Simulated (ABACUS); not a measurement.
## Run report: BAs, band-structure run

The run: band-structure run of BAs (2 atoms in the cell). Method and program: Kohn-Sham DFT of a periodic cell, r2SCAN, SG15 ONCV 1.2 PBE, no spin polarisation (ABACUS 3.10.1).

The structure derives from an entry of the Crystallography Open Database. It belongs to a series of runs on one base structure; here: bands on the converged density.

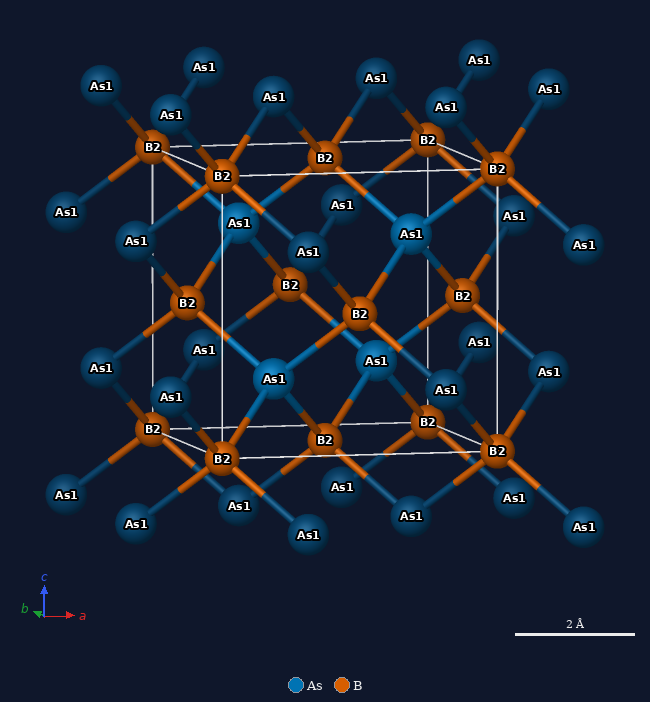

*The input geometry (ball-and-stick view of the cell 4 times as large as that of the calculation, set on its symmetry axes, seen slightly off an axis; neighbours outside the cell are drawn fainter; atoms are numbered from 1 in the order of the input).*

Near neighbours in the crystal (not all of them lie inside the picture): As has 4 B at 2.07 Å; B has 4 As at 2.07 Å.

Input file:
```
INPUT_PARAMETERS
suffix              BAs
calculation         nscf
basis_type          pw
pseudo_dir          ./
symmetry            -1
dft_functional      MGGA_X_R2SCAN+MGGA_C_R2SCAN
ecutwfc             97.0
pseudo_rcut         10
nspin               1
nbands              14
ks_solver           dav
smearing_method     fd
smearing_sigma      0.00367493
scf_thr             1e-08
scf_nmax            100
mixing_type         broyden
mixing_beta         0.7
mixing_tau          1
init_chg            file
pw_diag_thr         1e-07
out_band            1
kpar                4
```

File STRU:
```
ATOMIC_SPECIES
As 74.9216 As_ONCV_PBE-1.2.upf
B 10.8100 B_ONCV_PBE-1.2.upf

LATTICE_CONSTANT
6.3832096775

LATTICE_VECTORS
0.0000000000 0.7071067812 0.7071067812
0.7071067812 0.0000000000 0.7071067812
0.7071067812 0.7071067812 0.0000000000

ATOMIC_POSITIONS
Cartesian

As
0.0
1
1.0606601718 1.0606601718 1.0606601718 1 1 1

B
0.0
1
0.0000000000 0.0000000000 0.0000000000 1 1 1
```

File KPT:
```
K_POINTS
12
Line
0.00000000 0.00000000 0.00000000 10 // G
0.50000000 0.00000000 0.50000000 10 // X
0.50000000 0.25000000 0.75000000 10 // W
0.37500000 0.37500000 0.75000000 10 // K
0.00000000 0.00000000 0.00000000 10 // G
0.50000000 0.50000000 0.50000000 10 // L
0.62500000 0.25000000 0.62500000 10 // U
0.50000000 0.25000000 0.75000000 10 // W
0.50000000 0.50000000 0.50000000 10 // L
0.37500000 0.37500000 0.75000000 1 // K
0.62500000 0.25000000 0.62500000 10 // U
0.50000000 0.00000000 0.50000000 1 // X
```

Run as:
```bash
OMP_NUM_THREADS=1 mpirun -np 4 abacus > log
```

The program's output:
```
ABACUS v3.10.1

               Atomic-orbital Based Ab-initio Computation at UStc

 ------------------------------------------------------------------------------------

 READING GENERAL INFORMATION
                           global_out_dir = OUT.BAs/
                           global_in_card = INPUT
                               pseudo_dir = ./
                              orbital_dir =
                                    DSIZE = 4
                                    GSIZE = 1

 READING UNITCELL INFORMATION
                                    ntype = 2
                  lattice constant (Bohr) = 6.38321
              lattice constant (Angstrom) = 3.37785

 READING ATOM TYPE 1
                               atom label = As
                      L=0, number of zeta = 1
                      L=1, number of zeta = 1
                      L=2, number of zeta = 1
             number of atom for this type = 1

 READING ATOM TYPE 2
                               atom label = B
                      L=0, number of zeta = 1
                      L=1, number of zeta = 1
                      L=2, number of zeta = 1
             number of atom for this type = 1

                        TOTAL ATOM NUMBER = 2
CARTESIAN COORDINATES ( UNIT =       6.383209677500 Bohr ).
    atom                   x                   y                   z     mag                  vx                  vy                  vz
tauc_As1            1.0606601718        1.0606601718        1.0606601718  0.0000        0.0000000000        0.0000000000        0.0000000000
tauc_B1            0.0000000000        0.0000000000        0.0000000000  0.0000        0.0000000000        0.0000000000        0.0000000000

                          Volume (Bohr^3) = 183.909
                             Volume (A^3) = 27.2524

 Lattice vectors: (Cartesian coordinate: in unit of a_0)
                   +0           +0.707107           +0.707107
            +0.707107                  +0           +0.707107
            +0.707107           +0.707107                  +0
 Reciprocal vectors: (Cartesian coordinate: in unit of 2 pi/a_0)
            -0.707107           +0.707107           +0.707107
            +0.707107           -0.707107           +0.707107
            +0.707107           +0.707107           -0.707107
 The esolver type has been set to : ksdft_pw

                PAO radial cut off (Bohr) = 10

 Read in pseudopotential file is As_ONCV_PBE-1.2.upf
                     pseudopotential type = NC
          exchange-correlation functional = PBE
                 nonlocal core correction = 0
                        valence electrons = 5
                                     lmax = 2
                           number of zeta = 0
                     number of projectors = 6
                           L of projector = 0
                           L of projector = 0
                           L of projector = 1
                           L of projector = 1
                           L of projector = 2
                           L of projector = 2
 XC functional updated to : MGGA_X_R2SCAN+MGGA_C_R2SCAN
          exchange-correlation functional = MGGA_X_R2SCAN+MGGA_C_R2SCAN
                PAO radial cut off (Bohr) = 10

 Read in pseudopotential file is B_ONCV_PBE-1.2.upf
                     pseudopotential type = NC
          exchange-correlation functional = PBE
                 nonlocal core correction = 0
                        valence electrons = 3
                                     lmax = 1
                           number of zeta = 0
                     number of projectors = 4
                           L of projector = 0
                           L of projector = 0
                           L of projector = 1
                           L of projector = 1
 XC functional updated to : MGGA_X_R2SCAN+MGGA_C_R2SCAN
          exchange-correlation functional = MGGA_X_R2SCAN+MGGA_C_R2SCAN
     initial pseudo atomic orbital number = 0

 SETUP THE ELECTRONS NUMBER
            electron number of element As = 5
      total electron number of element As = 5
             electron number of element B = 3
       total electron number of element B = 3
            AUTOSET number of electrons:  = 8
                           occupied bands = 4
                                   NBANDS = 14
                                   NLOCAL = 18

 SETUP THE PLANE WAVE BASIS
 energy cutoff for charge/potential (unit:Ry) = 388
            fft grid for charge/potential = [ 45, 45, 45 ]
                        fft grid division = [ 1, 1, 1 ]
        big fft grid for charge/potential = [ 45, 45, 45 ]
                                     nbxx = 91125
                                     nrxx = 91125

 SETUP PLANE WAVES FOR CHARGE/POTENTIAL
                    number of plane waves = 23589
                         number of sticks = 1075

 PARALLEL PW FOR CHARGE/POTENTIAL
     PROC   COLUMNS(POT)             PW
        1           1075          23589
 --------------- sum -------------------
        1           1075          23589
                            number of |g| = 269
                                  max |g| = 400
                                  min |g| = 0

----------- Double Check Mixing Parameters Begin ------------
mixing_type: broyden
mixing_beta: 0.7
mixing_gg0: 1
mixing_gg0_min: 0.1
mixing_ndim: 8
----------- Double Check Mixing Parameters End ------------

 SETUP K-POINTS
                                    nspin = 1
                                   nkstot = 102
K-POINTS DIRECT COORDINATES
 KPOINTS    DIRECT_X    DIRECT_Y    DIRECT_Z  WEIGHT
       1  0.00000000  0.00000000  0.00000000  1.0000
       2  0.05000000  0.00000000  0.05000000  1.0000
       3  0.10000000  0.00000000  0.10000000  1.0000
       4  0.15000000  0.00000000  0.15000000  1.0000
       5  0.20000000  0.00000000  0.20000000  1.0000
       6  0.25000000  0.00000000  0.25000000  1.0000
       7  0.30000000  0.00000000  0.30000000  1.0000
       8  0.35000000  0.00000000  0.35000000  1.0000
       9  0.40000000  0.00000000  0.40000000  1.0000
      10  0.45000000  0.00000000  0.45000000  1.0000
      11  0.50000000  0.00000000  0.50000000  1.0000
      12  0.50000000  0.02500000  0.52500000  1.0000
      13  0.50000000  0.05000000  0.55000000  1.0000
      14  0.50000000  0.07500000  0.57500000  1.0000
      15  0.50000000  0.10000000  0.60000000  1.0000
      16  0.50000000  0.12500000  0.62500000  1.0000
      17  0.50000000  0.15000000  0.65000000  1.0000
      18  0.50000000  0.17500000  0.67500000  1.0000
      19  0.50000000  0.20000000  0.70000000  1.0000
      20  0.50000000  0.22500000  0.72500000  1.0000
      21  0.50000000  0.25000000  0.75000000  1.0000
      22  0.48750000  0.26250000  0.75000000  1.0000
      23  0.47500000  0.27500000  0.75000000  1.0000
      24  0.46250000  0.28750000  0.75000000  1.0000
      25  0.45000000  0.30000000  0.75000000  1.0000
      26  0.43750000  0.31250000  0.75000000  1.0000
      27  0.42500000  0.32500000  0.75000000  1.0000
      28  0.41250000  0.33750000  0.75000000  1.0000
      29  0.40000000  0.35000000  0.75000000  1.0000
      30  0.38750000  0.36250000  0.75000000  1.0000
[... 72 further k points ...]

           k-point number in this process = 26
       minimum distributed K point number = 25

[... K-POINTS CARTESIAN COORDINATES: 26 rows ...]

[... K-POINTS DIRECT COORDINATES: 26 rows ...]

 SETUP PLANE WAVES FOR WAVE FUNCTIONS
     energy cutoff for wavefunc (unit:Ry) = 97
              fft grid for wave functions = [ 45, 45, 45 ]
                    number of plane waves = 3719
                         number of sticks = 313

 PARALLEL PW FOR WAVE FUNCTIONS
     PROC   COLUMNS(POT)             PW
        1            313           3719
 --------------- sum -------------------
        1            313           3719

 SETUP NONLOCAL PSEUDOPOTENTIALS IN PLANE WAVE BASIS
 As non-local projectors:
 projector 1 L=0
 projector 2 L=0
 projector 3 L=1
 projector 4 L=1
 projector 5 L=2
 projector 6 L=2
 B non-local projectors:
 projector 1 L=0
 projector 2 L=0
 projector 3 L=1
 projector 4 L=1
      TOTAL NUMBER OF NONLOCAL PROJECTORS = 26

 Init Non-Local PseudoPotential table :
 Init Non-Local-Pseudopotential done.

                                     npwx = 2996

 -------------------------------------------
 NONSELF-CONSISTENT
 -------------------------------------------
                                 init_chg = file
 try to read charge from file
 Read in the charge density: OUT.BAs//BAs-CHARGE-DENSITY.restart
 try to read kinetic energy density from file
 Read in the kinetic energy density: OUT.BAs//BAs-TAU-DENSITY.restart

 PW ALGORITHM --------------- ION=   1  ELEC=   1--------------------------------
 k(1/102) Iter steps (avg)=11 threshold=1e-07
 k(2/102) Iter steps (avg)=11 threshold=1e-07
 k(3/102) Iter steps (avg)=11 threshold=1e-07
 k(4/102) Iter steps (avg)=10 threshold=1e-07
 k(5/102) Iter steps (avg)=11 threshold=1e-07
 k(6/102) Iter steps (avg)=11 threshold=1e-07
 k(7/102) Iter steps (avg)=13 threshold=1e-07
 k(8/102) Iter steps (avg)=29 threshold=1e-07
 k(9/102) Iter steps (avg)=29 threshold=1e-07
 k(10/102) Iter steps (avg)=14 threshold=1e-07
 k(11/102) Iter steps (avg)=12 threshold=1e-07
 k(12/102) Iter steps (avg)=14 threshold=1e-07
 k(13/102) Iter steps (avg)=14 threshold=1e-07
 k(14/102) Iter steps (avg)=14 threshold=1e-07
 k(15/102) Iter steps (avg)=18 threshold=1e-07
 k(16/102) Iter steps (avg)=23 threshold=1e-07
 k(17/102) Iter steps (avg)=26 threshold=1e-07
 k(18/102) Iter steps (avg)=26 threshold=1e-07
 k(19/102) Iter steps (avg)=23 threshold=1e-07
 k(20/102) Iter steps (avg)=23 threshold=1e-07
 k(21/102) Iter steps (avg)=23 threshold=1e-07
 k(22/102) Iter steps (avg)=24 threshold=1e-07
 k(23/102) Iter steps (avg)=29 threshold=1e-07
 k(24/102) Iter steps (avg)=25 threshold=1e-07
 k(25/102) Iter steps (avg)=18 threshold=1e-07
 k(26/102) Iter steps (avg)=19 threshold=1e-07
[... levels at 26 k points of this process ...]

 Density error is 0.00000000000
                          Error Threshold = 1.00000000000e-07
----------------------------------------------------------
     Energy           Rydberg                 eV
----------------------------------------------------------
 E_KohnSham     -18.3707583619       -249.9469903025
 E_KS(sigma->0) -18.3707583529       -249.9469901800
 E_Harris       -18.3707583619       -249.9469903025
 E_band         0.9366806412         12.7441939266
 E_one_elec     5.6901286032         77.4181713566
 E_Hartree      1.2587574384         17.1262735618
 E_xc           -5.3862257048        -73.2833602992
 E_Ewald        -19.9334186807       -271.2080746767
 E_entropy(-TS) -0.0000000180        -0.0000002449
 E_descf        0.0000000000         0.0000000000
 E_exx          0.0000000000         0.0000000000
 E_Fermi        0.6826280825         9.2876315366
----------------------------------------------------------

 charge density convergence is achieved
 final etot is -249.94699030 eV
 EFERMI = 9.2876315366 eV

 STATE ENERGY(eV) AND OCCUPATIONS    NSPIN == 1
 1/26 kpoint (Cartesian) = 0.0000 0.0000 0.0000 (2975 pws)
       1       -7.67174      0.0196078
       2        8.60977      0.0196078
       3        8.60977      0.0196078
       4        8.60977      0.0196078
       5        12.0233    3.39166e-26
       6        12.0233    3.39166e-26
       7        12.0233    3.39166e-26
       8        13.4051    3.37422e-38
       9        18.8943    7.08520e-86
      10        22.3350        0.00000
      11        22.3350        0.00000
      12        23.9518        0.00000
      13        23.9518        0.00000
      14        23.9518        0.00000

 2/26 kpoint (Cartesian) = 0.0000 0.070711 0.0000 (2939 pws)
       1       -7.61411      0.0196078
       2        8.29734      0.0196078
       3        8.33333      0.0196078
       4        8.33333      0.0196078
       5        11.8688    7.46013e-25
       6        12.3658    3.59427e-29
       7        12.3658    3.59427e-29
       8        13.6918    1.09215e-40
       9        19.1303    6.30739e-88
      10        21.2968        0.00000
      11        22.4002        0.00000
      12        24.0760        0.00000
      13        24.0760        0.00000
      14        24.8134        0.00000

 3/26 kpoint (Cartesian) = 0.0000 0.14142 0.0000 (2958 pws)
       1       -7.44170      0.0196078
       2        7.51463      0.0196078
       3        7.71643      0.0196078
       4        7.71643      0.0196078
       5        11.5301    6.52160e-22
       6        13.1787    3.12497e-36
       7        13.1787    3.12497e-36
       8        14.2483    1.60306e-45
       9        19.7921        0.00000
      10        19.8999        0.00000
      11        22.5958        0.00000
      12        24.4496        0.00000
      13        24.4496        0.00000
      14        25.7811        0.00000

 4/26 kpoint (Cartesian) = 0.0000 0.21213 0.0000 (2958 pws)
       1       -7.15596      0.0196078
       2        6.49261      0.0196078
       3        7.01426      0.0196078
       4        7.01426      0.0196078
       5        11.1289    1.99181e-18
       6        14.2009    4.13197e-45
       7        14.2009    4.13196e-45
       8        14.5615    3.04854e-48
       9        18.9860    1.12993e-86
      10        20.7781        0.00000
      11        22.9220        0.00000
      12        25.0742        0.00000
      13        25.0742        0.00000
      14        26.5513        0.00000

 5/26 kpoint (Cartesian) = 0.0000 0.28284 0.0000 (2946 pws)
       1       -6.75968      0.0196078
       2        5.36184      0.0196078
       3        6.33812      0.0196078
       4        6.33812      0.0196078
       5        10.7322    5.55656e-15
       6        14.2210    2.76750e-45
       7        15.3125    9.14751e-55
       8        15.3125    9.14751e-55
       9        18.9311    3.39105e-86
      10        21.9798        0.00000
      11        23.3786        0.00000
      12        25.9495        0.00000
      13        25.9495        0.00000
      14        27.3458        0.00000

 6/26 kpoint (Cartesian) = 0.0000 0.35355 0.0000 (2906 pws)
       1       -6.25757      0.0196078
       2        4.18520      0.0196078
       3        5.73345      0.0196078
       4        5.73345      0.0196078
       5        10.3851    5.75306e-12
       6        13.4114    2.97706e-38
       7        16.4574    1.03929e-64
       8        16.4574    1.03929e-64
       9        19.5129        0.00000
      10        23.2865        0.00000
      11        23.9657        0.00000
      12        27.0680        0.00000
      13        27.0680        0.00000
      14        28.2949        0.00000

[... levels at 20 further k points ...]

 --------------------------------------------
 !FINAL_ETOT_IS -249.9469903024556 eV
 --------------------------------------------

 Output bands in file: OUT.BAs/BANDS_1.dat
```

Summary:

```tsv
quantity	value
outcome	converged
space group (tolerance 0.01 Å)	F-43m (216)
electrons treated	8
Fermi energy of the self-consistent step	9.283 eV
gap on the band path	1.28 eV
hardware	4 threads of Intel Xeon @ 2.50GHz (Skylake/Cascade Lake), 16 GiB of memory available, shared host
wall time	47 s (CPU time 3.1 min)
peak memory	0.4 GiB
```
